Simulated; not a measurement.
# Neighbours in LiC₁₂, shell by shell

LiC₁₂, hexagonal, space group P6/mmm (No. 191), with a = 4.279 Å and c = 7.167 Å. This is the relaxed structure, by r²SCAN.

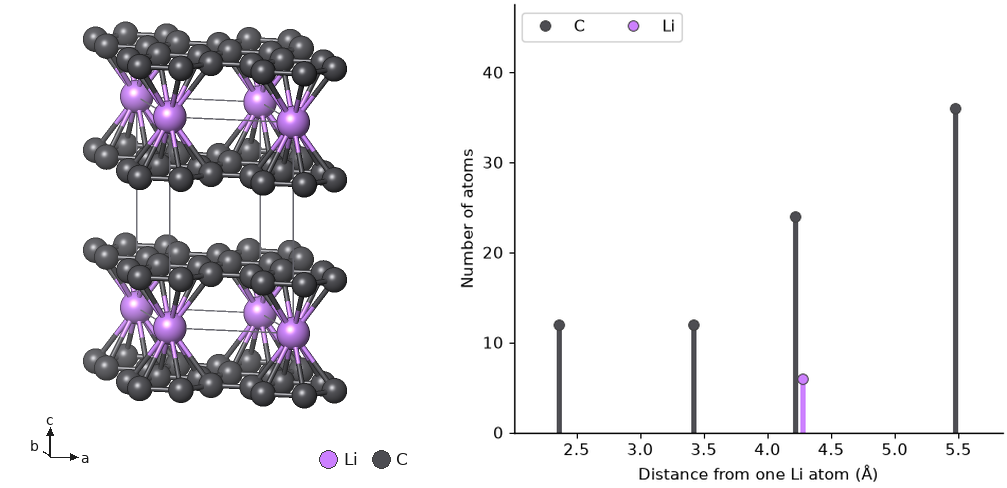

Counting outward from one Li, the atoms come in shells: 12 C at 2.36 Å, 12 C at 3.42 Å, 24 C at 4.22 Å and 6 Li at 4.28 Å. A pair distribution function has its peaks at these distances, each broadened by the atoms' motion. The nearest other Li atoms lie 4.28 Å away, 1.81 times as far as the first shell.

```
distance (Å)  element  atoms
       2.363        C     12
       3.419        C     12
       4.218        C     24
       4.279       Li      6
       5.475        C     36
```

The structure is taken as given: this run doesn't tell whether it is the form that the compound takes at room conditions.

Run time: 32 s on 4 threads of Intel Xeon Platinum 8375C at 2.90GHz (Ice Lake), shared host (cell relaxation, r2SCAN, LiC12, 13 atoms, k-mesh 10×10×6, cutoff 500 eV).
